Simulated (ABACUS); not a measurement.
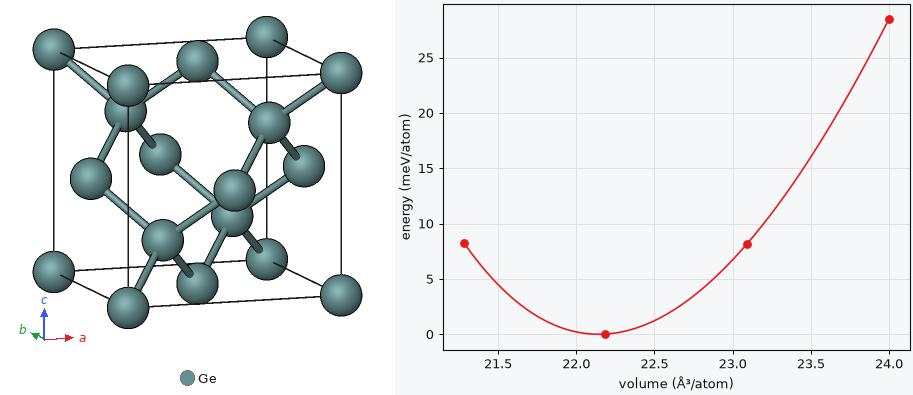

The picture above shows the energy against volume for Ge, space group Fd-3m (No. 227). The conventional cell is drawn beside the plot.

The given structure:
```
Ge
1.0
     0.00000    2.82891    2.82891
     2.82891    0.00000    2.82891
     2.82891    2.82891    0.00000
Ge
2
Direct
  0.75000 0.75000 0.75000
  0.50000 0.50000 0.50000
```

Method: DFT in plane waves or numerical atomic orbitals with pseudopotentials, no spin polarisation; energies at scaled volumes of the given cell, shape and fractions fixed, counted from the fit's minimum, third-order Birch-Murnaghan fit (ABACUS 3.10.1). Level: r2SCAN.

```json
{"setting": "k mesh", "value": "5×5×5"}
{"setting": "occupations", "value": "Fermi–Dirac"}
{"setting": "smearing width", "value": "0.05 eV"}
{"setting": "potentials", "value": "SG15 ONCV 1.2 PBE"}
{"setting": "wave cutoff", "value": "1238 eV"}
{"setting": "density cutoff", "value": "4952 eV"}
{"setting": "program settings", "value": "basis pw"}
```

From this curve and the settings, what does the calculation give for the pressure at the same points?

The pressure falls from 3.11 GPa at volume 21.28 Å³/atom to −4.64 GPa at 24.00 Å³/atom, and changes sign near 22.20 Å³/atom.

| volume (Å³/atom) | pressure (GPa) |
| --- | --- |
| 21.28 | 3.11 |
| 22.19 | 0.05 |
| 23.09 | −2.43 |
| 24.00 | −4.64 |

Run times: 4 of the runs behind this (r2SCAN equation of state; inputs of 2 atoms) took 8.2 to 9.8 s of wall time each, on 4 MPI ranks of AMD EPYC 9R45 (Zen 5). The hosts were shared with other jobs.
